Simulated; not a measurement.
**How settings change the result for generalised stacking fault on (110) of BePd (80 atoms)**

One fixed geometry of generalised stacking fault on (110) of BePd (80 atoms) is solved on a ladder of settings. A setting counts as converged where the r.m.s. difference of forces stays under 1 % of the r.m.s. force.

Method: Kohn-Sham DFT, PBE, PAW (set soft_2), plane waves.

## Step 1: The structure

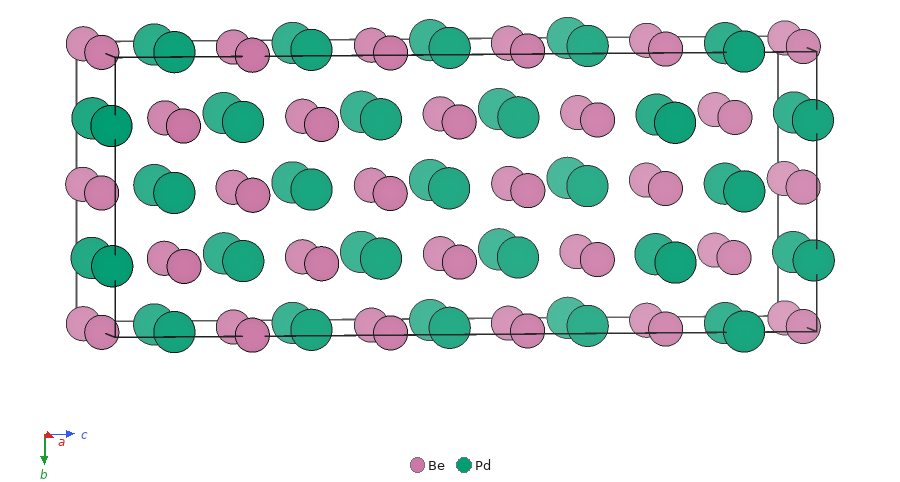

The starting structure, seen from the side, with the c axis across the page (beryllium pink, palladium teal). Some periodic images of atoms are drawn too.

The cell holds 80 atoms: 40 Be and 40 Pd. Cell: a = 5.626 Å, b = 7.956 Å, c = 19.979 Å, α = 90.0°, β = 84.6°, γ = 90.0°. It derives from BePd (CsCl-type). CsCl-type BePd (a = 2.813 Å), cell with z along [110], 2 x 2 x 5 periods; the third cell vector is tilted by 0.667 of [001] and lengthened by 0 Å, so the cell holds one fault; displaced by a Gaussian of 0.01 Å.

What the set-up can't give: The cell is under 6 Å thick along one periodic direction, so every atom has periodic images of itself close by, which move with it. The host structure and its lattice constant were typed by rule, without a check against the phase diagram.

## Step 2: Plane-wave single point

The first run fixes the reference, at a cutoff of 420 eV.

input.yaml

```yaml
crystal:
  lattice:
    - [5.626, 0.0, 0.0]
    - [0.0, 7.95637, 0.0]
    - [1.87531, 0.0, 19.89091]
  atoms:
    - { symbol: Be, position: [0.66895, 0.00027, 0.99902] }
    - { symbol: Pd, position: [0.21724, 0.99952, 0.09869] }
    - { symbol: Be, position: [0.16544, 0.99772, 0.00056] }
    - { symbol: Pd, position: [0.71612, 0.99882, 0.0999] }
    - { symbol: Be, position: [0.66412, 0.50274, 0.99906] }
    - { symbol: Pd, position: [0.21611, 0.5016, 0.099] }
    - { symbol: Be, position: [0.16831, 0.4996, 0.99955] }
    - { symbol: Pd, position: [0.7167, 0.50184, 0.09976] }
    - { symbol: Be, position: [0.96259, 0.24887, 0.09917] }
    - { symbol: Pd, position: [0.18164, 0.24839, 0.19966] }
    - { symbol: Be, position: [0.46468, 0.24766, 0.10009] }
    - { symbol: Pd, position: [0.68286, 0.25202, 0.19958] }
    - { symbol: Be, position: [0.93412, 0.99955, 0.19892] }
    - { symbol: Pd, position: [0.14875, 0.00195, 0.29996] }
    - { symbol: Be, position: [0.43131, 0.99874, 0.19967] }
    - { symbol: Pd, position: [0.64983, 0.99863, 0.29885] }
    - { symbol: Be, position: [0.96703, 0.75026, 0.09987] }
    - { symbol: Pd, position: [0.1841, 0.74929, 0.19993] }
    - { symbol: Be, position: [0.46643, 0.74924, 0.0994] }
    - { symbol: Pd, position: [0.68338, 0.74921, 0.19987] }
    - { symbol: Be, position: [0.93441, 0.49986, 0.19955] }
    - { symbol: Pd, position: [0.14757, 0.50009, 0.29973] }
    - { symbol: Be, position: [0.4346, 0.4995, 0.19923] }
    - { symbol: Pd, position: [0.64789, 0.49756, 0.2991] }
    - { symbol: Be, position: [0.90037, 0.2509, 0.29945] }
    - { symbol: Pd, position: [0.11711, 0.25171, 0.39936] }
    - { symbol: Be, position: [0.39985, 0.24974, 0.30036] }
    - { symbol: Pd, position: [0.61869, 0.25026, 0.3997] }
    - { symbol: Be, position: [0.86732, 0.99953, 0.39973] }
    - { symbol: Pd, position: [0.08411, 0.99969, 0.49944] }
    - { symbol: Be, position: [0.36806, 0.9998, 0.40005] }
    - { symbol: Pd, position: [0.58159, 0.99948, 0.49976] }
    - { symbol: Be, position: [0.89874, 0.74866, 0.29972] }
    - { symbol: Pd, position: [0.11984, 0.75219, 0.39898] }
    - { symbol: Be, position: [0.4038, 0.75156, 0.29976] }
    - { symbol: Pd, position: [0.61919, 0.74824, 0.39979] }
    - { symbol: Be, position: [0.86648, 0.50156, 0.39921] }
    - { symbol: Pd, position: [0.08231, 0.49955, 0.49931] }
    - { symbol: Be, position: [0.36935, 0.49991, 0.3998] }
    - { symbol: Pd, position: [0.58222, 0.50109, 0.49894] }
    - { symbol: Be, position: [0.83439, 0.24976, 0.49933] }
    - { symbol: Pd, position: [0.04964, 0.24995, 0.59953] }
    - { symbol: Be, position: [0.32955, 0.24911, 0.50015] }
    - { symbol: Pd, position: [0.54986, 0.25142, 0.59941] }
    - { symbol: Be, position: [0.80069, 0.00021, 0.59872] }
    - { symbol: Pd, position: [0.01688, 0.99969, 0.69931] }
    - { symbol: Be, position: [0.29984, 0.00073, 0.59911] }
    - { symbol: Pd, position: [0.5166, 0.00035, 0.70007] }
    - { symbol: Be, position: [0.83417, 0.75073, 0.49963] }
    - { symbol: Pd, position: [0.05044, 0.7509, 0.59949] }
    - { symbol: Be, position: [0.33399, 0.74847, 0.50024] }
    - { symbol: Pd, position: [0.54887, 0.75183, 0.59888] }
    - { symbol: Be, position: [0.79855, 0.49939, 0.59911] }
    - { symbol: Pd, position: [0.01735, 0.49957, 0.69905] }
    - { symbol: Be, position: [0.29879, 0.50152, 0.59953] }
    - { symbol: Pd, position: [0.51868, 0.50098, 0.69956] }
    - { symbol: Be, position: [0.76782, 0.25053, 0.70023] }
    - { symbol: Pd, position: [0.9837, 0.25085, 0.7988] }
    - { symbol: Be, position: [0.26672, 0.25239, 0.69968] }
    - { symbol: Pd, position: [0.48485, 0.24951, 0.80003] }
    - { symbol: Be, position: [0.73255, 0.00168, 0.79928] }
    - { symbol: Pd, position: [0.95128, 0.00013, 0.89897] }
    - { symbol: Be, position: [0.23092, 0.99838, 0.79997] }
    - { symbol: Pd, position: [0.44602, 0.99848, 0.89981] }
    - { symbol: Be, position: [0.76816, 0.7493, 0.6999] }
    - { symbol: Pd, position: [0.98377, 0.75012, 0.79935] }
    - { symbol: Be, position: [0.26771, 0.74919, 0.69851] }
    - { symbol: Pd, position: [0.48321, 0.7481, 0.79856] }
    - { symbol: Be, position: [0.73563, 0.49942, 0.79875] }
    - { symbol: Pd, position: [0.95188, 0.49958, 0.89919] }
    - { symbol: Be, position: [0.23074, 0.49778, 0.79971] }
    - { symbol: Pd, position: [0.44865, 0.50029, 0.89926] }
    - { symbol: Be, position: [0.69824, 0.24973, 0.89988] }
    - { symbol: Pd, position: [0.91561, 0.2494, 0.99905] }
    - { symbol: Be, position: [0.20061, 0.24971, 0.89931] }
    - { symbol: Pd, position: [0.41783, 0.24969, 0.99952] }
    - { symbol: Be, position: [0.70099, 0.75024, 0.89841] }
    - { symbol: Pd, position: [0.91757, 0.75022, 0.0001] }
    - { symbol: Be, position: [0.20372, 0.75146, 0.89852] }
    - { symbol: Pd, position: [0.41569, 0.74853, 0.99856] }
kpoints:
  mp_grid: { grid: [4, 3, 1] }
hamiltonian:
  xc: pbe
scf:
  occupations: { method: fermi_dirac, width: 0.1 }
output:
  forces: true
  stress: true
  populations: true
  dos:
    method: { smearing: { sigma: 0.15 } }
    de: 0.1
    projected: { site_lists: { Be: [Be], Pd: [Pd] } }
  eigenvalues: true
  write_density: true
  write_potential: true
  volumetric_format: npy
```

Started as:

```console
dft run input.yaml --threads 4 --pin off --max-ram 8192MiB --backend cpu --events-out ev --progress --plain --runs-dir out
```

Numbers of over 12 decimals in the logs are rounded to 6 here.

What it wrote:

```text
Engine: dft, x86_64-unknown-linux-gnu
Pseudopotentials: kind: paw
Pseudopotential: Be, paw, valence charge 2, recommended cutoff 420 eV (normal), Be.paw
Pseudopotential: Pd, paw, valence charge 18, recommended cutoff 420 eV (normal), Pd.paw
[... 5 lines on functional and potentials left out ...]
Crystal: 80 atoms, lattice volume = 890.368 Å³
Basis set: ecut = 420 eV, 17403 PW (Γ), exchange–correlation on 80×108×270 points (8 copies of the dense FFT grid, shifted against one another)
Bands: 480, of which v1, the nominal top of the filled ones, is band 400 counted from 1 (399 counted from 0)
Symmetry: 1 space group operations
Space group: P1 (ITA 1), of the structure as read, at distance tolerance 9.6e-5 Å
k-points: 7 of 12 (time reversal used)
[... 5 lines on functional and potentials left out ...]
Initial density: superposition of atomic densities (neutral atoms: chi_scale 0, normalization atom), corrected by the library's trained network
Initial wavefunctions: pseudopotential atomic-orbital guess
Functional: x = pbe(κ = 0.804, μ = 0.219515), c = pbe(β = 0.066725)
SCF iter   1: F=—  HF=-282667.672537 eV  |F-HF|=—  |Δ(HF+E_count)|=         —  Δρ=3.03e-3  dr2=2.71e-1  ethr=1.77e-3  ⟨swp⟩=5.0  Hψ=12190  notcnv=0  defer=167
preconditioner: auto → Kerker (q_TF=auto, 2.680 Å⁻¹)  [metal: Δε(μ)=0.003 eV  Ē_g=8.049 eV  σ=0.100 eV  W_gap=0.01  n_scr=294 (ndim 8)  ℏωp=27.3 eV  f_vac=0.000  D(μ)=30.56/eV (n_scr^D=234)]
SCF iter   2: F=—  HF=-282667.668446 eV  |F-HF|=—  |Δ(HF+E_count)|=   4.09e-3  Δρ=1.55e-3  dr2=1.10e-1  ethr=3.39e-5  ⟨swp⟩=1.0  Hψ=3864  notcnv=0  defer=211
SCF iter   3: F=—  HF=-282667.665317 eV  |F-HF|=—  |Δ(HF+E_count)|=   3.13e-3  Δρ=2.98e-4  dr2=1.14e-2  ethr=1.38e-5  ⟨swp⟩=1.0  Hψ=3061  notcnv=0  defer=211
SCF iter   4: F=—  HF=-282667.665010 eV  |F-HF|=—  |Δ(HF+E_count)|=   3.07e-4  Δρ=1.25e-4  dr2=9.22e-4  ethr=1.43e-6  ⟨swp⟩=1.0  Hψ=3061  notcnv=0  defer=211
SCF iter   5: F=—  HF=-282667.664966 eV  |F-HF|=—  |Δ(HF+E_count)|=   4.47e-5  Δρ=3.93e-5  dr2=1.17e-4  ethr=1.15e-7  ⟨swp⟩=1.1  Hψ=3062  notcnv=0  defer=211
SCF iter   6: F=—  HF=-282667.664955 eV  |F-HF|=—  |Δ(HF+E_count)|=   1.07e-5  Δρ=1.46e-5  dr2=4.27e-6  ethr=1.46e-8  ⟨swp⟩=1.1  Hψ=3062  notcnv=0  defer=211
SCF iter   7: F=—  HF=-282667.665358 eV  |F-HF|=—  |Δ(HF+E_count)|=   4.03e-4  Δρ=5.10e-6  dr2=3.28e-7  ethr=5.34e-10  ⟨swp⟩=2.3  Hψ=4772  notcnv=0  defer=211
SCF iter   8: F=-282667.665358 eV  HF=-282667.665358 eV  |F-HF|=2.42e-8  |Δ(HF+E_count)|=   4.59e-8  Δρ=1.18e-6  dr2=2.99e-8  ethr=1.25e-11  ⟨swp⟩=14.3  Hψ=22875  notcnv=0
SCF 1 converged in 8 iterations: F = -282667.665358 eV  dr2 = 2.99e-8
  greatest PAW one-centre occupation: 0.999 electrons in one spin orbital (limit 2), on the Pd atom at site 1 (counted from 0), in its partial waves of l = 0
SCF converged after 8 iterations
Free energy (F): -282667.665358 eV
Harris-Foulkes:  -282667.665358 eV  (|F-HF|=2.42e-8)
Internal energy: -282666.686488 eV  (E = F + TS)
E sigma→0 (E₀):  -282667.175923 eV
Entropy (-TS):   -0.978871 eV (-12.236 meV/atom)
Fermi energy:    16.884965 eV
--- Per-component energies (eV) ---
  E_band       = -7604.734294
  E_kinetic    = 21385.729867
  E_local      = -88174.539149  (includes V_loc(G=0)·N_el)
  E_nonlocal   = 8799.613202
  E_hartree    = 36476.553246
  E_xc         = -7579.782692
  E_vxc        = -9356.424618  (∫ρ·V_xc dr)
  E_paw        = -152371.676931  (= ΣΔE_a)
  E_vpaw       = -13212.244912  (= ΣTr[D̂ρ^β])
  E_aug_tail   = 0.008961  (compensation charges beyond the density's cutoff)
  E_ewald      = -101202.592992
  E_smearing   = -0.978871  (= −TS)
  E_closure    = -0.000000  (closes the sum)
  Σ components = -282667.665358   (vs F -282667.665358, Δ=0.00e0)
--- Forces (eV/Å), atoms counted from 1 ---
  atom   1  Be    -0.57564622    -0.03999687    -1.76784386
  atom   2  Pd     0.58796084    -0.01503909     1.40801196
  atom   3  Be    -0.66358942     0.10055747    -2.24752400
  atom   4  Pd     0.46829616     0.04150544     0.92713300
  atom   5  Be    -0.48570360    -0.11562820    -1.71756158
  atom   6  Pd     0.57562424    -0.15308534     1.21908621
  atom   7  Be    -0.62147576    -0.04832731    -2.01204510
  atom   8  Pd     0.46396184    -0.15320170     0.82101771
  atom   9  Be     0.61428609     0.05129108     1.92265871
  atom  10  Pd     0.04809476     0.12025661    -0.01030189
  atom  11  Be     0.57443731     0.10257701     1.79727837
  atom  12  Pd    -0.07037911    -0.20187462     0.02123827
  atom  13  Be     0.07715149    -0.00236982     0.06781740
  atom  14  Pd     0.03892722    -0.11127656    -0.03399862
[...]
atom  79  Be    -0.21641776    -0.08022461     0.01664265
  atom  80  Pd    -0.34834885     0.09376562    -0.81785095
  max |Σ_I F_I| component: 7.22e-5 eV/Å
--- Stress (GPa, compression-positive) ---
        3.925314       0.004251       1.589167
        0.004251       2.860657       0.023742
        1.589167       0.023742       7.511228
  P = ⅓ Tr σ = 4.7657 GPa (47.657 kbar)
--- Band table (eV; the first three rows and the last of 7) ---
  k-point 0: bands = ["-68.5280", "-68.5238", "-68.5164", "-68.5159", [... 464 levels ...], "23.0545", "23.0986", "23.1062", "23.2691", "23.2844", "23.5778", "23.5854", "23.5950", "23.6209", "23.6564", "23.7473", "23.7668"]
[...]
--- Löwdin populations: 80 sites ---
  site symbol       q [e]
     0     Be      1.4032
     1     Pd     17.6191
     2     Be      1.4047
[...]
79     Pd     17.6165
  spilling = 0.049885 (of n_electrons = 800.000000)
```

Run time: 1.8 min. Hardware: 4 threads of Intel Xeon 6975P-C (Granite Rapids), shared host; peak memory 4.9 GiB.

The program notes that it cut back its work space to fit the memory limit.

The run gave:

```
free energy                             : -282667.6654 eV
free energy per atom                    : -3533.3458 eV/atom
SCF cycles                              : 8
pressure                                : 4.766 GPa
r.m.s. force component                  : 0.4284 eV/Å
longest force                           : 2.346 eV/Å
Fermi energy                            : 16.88 eV
levels partly filled by over 2 per cent : 83
spilling of the projection              : 0.04988
```

The r.m.s. force component of 0.43 eV/Å and the pressure of 4.8 GPa set the scale for the differences below.

## Step 3: Support functions low

With localised support functions most steps grow linearly with size, though the diagonalisation grows faster unless the density matrix is cut; this run measures error and cost at this size. The level low gives here a grid of 30×48×96 points and a radius of 3.51 Å.

This step: Kohn-Sham DFT, PBE, PAW (set soft_2), localised support functions (low).

input.yaml, the sections that differ from step 2:

```yaml
scf:
  occupations: { method: fermi_dirac, width: 0.1 }
  eigensolver: { kind: { support_functions: { accuracy: low } } }
  mixing: { beta: 0.4 }
  max_iter: 150
output:
  forces: true
  stress: true
# crystal, kpoints, hamiltonian: as in step 2
```

What it wrote:

```text
Warning: scf.eigensolver.kind.support_functions: disabling space-group detection — the functions' gradient is summed over unrotated k-points, so no spatial operation reduces the k-mesh or symmetrises the density; time reversal is kept, so that k and −k are solved as one point where they differ and the mesh holds both, and exact exchange and, on two spinor components, a DFT+U term hold to it where the run has them: [...]
settings of this run that can trade accuracy for cost: scf.eigensolver.kind.support_functions; scf.eigensolver.kind.support_functions.accuracy: low [...]
[...]
Crystal: 80 atoms, lattice volume = 890.368 Å³
Basis set: ecut = 420 eV, 17403 PW (Γ), exchange–correlation on 80×120×270 points (8 copies of the dense FFT grid, shifted against one another)
Bands: 480, of which v1, the nominal top of the filled ones, is band 400 counted from 1 (399 counted from 0)
Symmetry: 1 space group operations
k-points: 7 of 12 (time reversal used)
[...]
Eigensolver: Support functions (low, 30×48×96 points, laid for a spacing of at most 0.220337 Å, radius 3.505198 Å, 1 species' potentials softened for the grid, 2 wholly corrected for its errors in the mean over positions, 2 with the egg-box correction, energy correction by stochastic trace)
[...]
SCF iter   1: F=—  HF=-282755.205381 eV  |F-HF|=—  |Δ(HF+E_count)|=         —  Δρ=2.21e-1  dr2=5.77e2  ethr=1.00e-1
[...]
SCF iter  13: F=—  HF=-282667.667318 eV  |F-HF|=—  |Δ(HF+E_count)|=   1.14e-2  Δρ=8.28e-6  dr2=6.44e-7  ethr=1.02e-10  κ⁻¹=1.2e-6(r=7)
SCF iter  14: F=-282667.676832 eV  HF=-282667.676832 eV  |F-HF|=2.76e-7  |Δ(HF+E_count)|=   9.51e-3  Δρ=6.85e-6  dr2=4.35e-7  ethr=8.04e-11
SCF 1 converged in 14 iterations: F = -282667.793966 eV  dr2 = 4.35e-7
[...]
SCF converged after 14 iterations
Stability not checked: this state was not tested for a lower state beside it, because the mixer in use, unlike msr1, does not test its closes by its own steps (another_mixer; see scf.mixing.algorithm and scf.lower_state_search)
Free energy (F): -282667.793966 eV
[...]
Internal energy: -282666.815897 eV  (E = F + TS)
E sigma→0 (E₀):  -282667.304932 eV
Entropy (-TS):   -0.978069 eV (-12.226 meV/atom)
Fermi energy:    16.884655 eV
[...]
Σ components = -282667.793966   (vs F -282667.793966, Δ=0.00e0)
--- Forces (eV/Å), atoms counted from 1 ---
  atom   1  Be    -0.57480828    -0.03950893    -1.76740407
  atom   2  Pd     0.58802446    -0.01576499     1.41002987
  atom   3  Be    -0.66281860     0.10087937    -2.24662284
  atom   4  Pd     0.47037031     0.04149283     0.92959685
[...]
atom  80  Pd    -0.34915053     0.09318773    -0.81830602
  max |Σ_I F_I| component: 1.89e-2 eV/Å
--- Stress (GPa, compression-positive) ---
        3.950976       0.004088       1.587306
        0.004088       2.891830       0.024310
        1.587306       0.024310       7.527941
  P = ⅓ Tr σ = 4.7902 GPa (47.902 kbar)
--- Band table (eV; the first three rows and the last of 7) ---
[...]
guard bands above this table: 60 of the run's 480 bands (output.publish_guard_bands: true publishes all)
[...]
```

Wall time 2.6 min (4 threads); peak memory 2.9 GiB; 9.7 min of CPU time.

The program notes that the band table was not solved further than the SCF left it and it switched symmetry off.

Keys that differ from the reference: support_functions.accuracy = "low", scf.max_iter = 150 and scf.mixing.beta = 0.4.

Forces differ from the reference by 0.73 meV/Å r.m.s., 0.17 % of their size, well within a tolerance of 1 %; the energy by -1.6 meV/atom and the pressure by +0.025 GPa. It took 2.6 min and 14 cycles; the reference's time can't be set against it, since the two runs asked for unlike analyses.

## Step 4: Functional PBEsol

PBEsol restores the gradient expansion of exchange for slowly varying densities and usually gives shorter bonds in solids than PBE.

This step: Kohn-Sham DFT, PBEsol, PAW (set soft_2), plane waves.

input.yaml, the sections that differ from step 3:

```yaml
hamiltonian:
  xc: pbesol
scf:
  occupations: { method: fermi_dirac, width: 0.1 }
output:
  forces: true
  stress: true
  populations: true
  dos:
    method: { smearing: { sigma: 0.15 } }
    de: 0.1
    projected: { site_lists: { Be: [Be], Pd: [Pd] } }
  eigenvalues: true
# crystal, kpoints: as in step 3
```

What it wrote:

```text
[...]
Crystal: 80 atoms, lattice volume = 890.368 Å³
Basis set: ecut = 420 eV, 17403 PW (Γ), exchange–correlation on 80×108×270 points (8 copies of the dense FFT grid, shifted against one another)
Bands: 480, of which v1, the nominal top of the filled ones, is band 400 counted from 1 (399 counted from 0)
Symmetry: 1 space group operations
[...]
k-points: 7 of 12 (time reversal used)
[...]
SCF iter   1: F=—  HF=-279926.794403 eV  |F-HF|=—  |Δ(HF+E_count)|=         —  Δρ=8.99e-3  dr2=9.56e-1  ethr=1.77e-3  ⟨swp⟩=5.0  Hψ=12191  notcnv=0  defer=164
[...]
SCF iter   7: F=—  HF=-279926.630206 eV  |F-HF|=—  |Δ(HF+E_count)|=   2.03e-7  Δρ=5.27e-6  dr2=4.32e-7  ethr=4.28e-10  ⟨swp⟩=2.0  Hψ=5585  notcnv=0  defer=232
SCF iter   8: F=-279926.630206 eV  HF=-279926.630206 eV  |F-HF|=2.07e-8  |Δ(HF+E_count)|=   5.53e-8  Δρ=1.17e-6  dr2=2.46e-8  ethr=1.25e-11  ⟨swp⟩=10.6  Hψ=14672  notcnv=0
SCF 1 converged in 8 iterations: F = -279926.630206 eV  dr2 = 2.46e-8
[...]
SCF converged after 8 iterations
Free energy (F): -279926.630206 eV
[...]
Internal energy: -279925.653118 eV  (E = F + TS)
E sigma→0 (E₀):  -279926.141662 eV
Entropy (-TS):   -0.977088 eV (-12.214 meV/atom)
Fermi energy:    16.760711 eV
[...]
Σ components = -279926.630206   (vs F -279926.630206, Δ=0.00e0)
--- Forces (eV/Å), atoms counted from 1 ---
  atom   1  Be    -0.56945134    -0.03921570    -1.75502123
  atom   2  Pd     0.61810979    -0.01403400     1.43583379
  atom   3  Be    -0.65530997     0.09906648    -2.23393102
  atom   4  Pd     0.49909789     0.03893272     0.95613441
[...]
atom  80  Pd    -0.38792390     0.09123660    -0.85301461
  max |Σ_I F_I| component: 1.37e-5 eV/Å
--- Stress (GPa, compression-positive) ---
       -2.143273       0.003929       1.606818
        0.003929      -3.140264       0.023002
        1.606818       0.023002       1.503381
  P = ⅓ Tr σ = -1.2601 GPa (-12.601 kbar)
--- Band table (eV; the first three rows and the last of 7) ---
[...]
--- Löwdin populations: 80 sites ---
  site symbol       q [e]
     0     Be      1.4002
     1     Pd     17.6154
     2     Be      1.4018
[...]
79     Pd     17.6127
  spilling = 0.050234 (of n_electrons = 800.000000)
```

The job ended after 1.7 min (4 threads; peak memory 4.9 GiB; 6.5 min of CPU time).

Forces differ from the reference by 9.0 meV/Å r.m.s., 2.1 % of their size; the pressure by -6.0 GPa.

[end of part 1 of 3]

[Logs are printed without paths, hosts, clocks, repeated set-up lines and the standing remarks that a program may print on its own settings, such as how far it seeks lower states.]

[Hosts, paths, dates, database ids (printed as entryN), source tags and the programs' standing remarks are cut or masked in the printed files.]
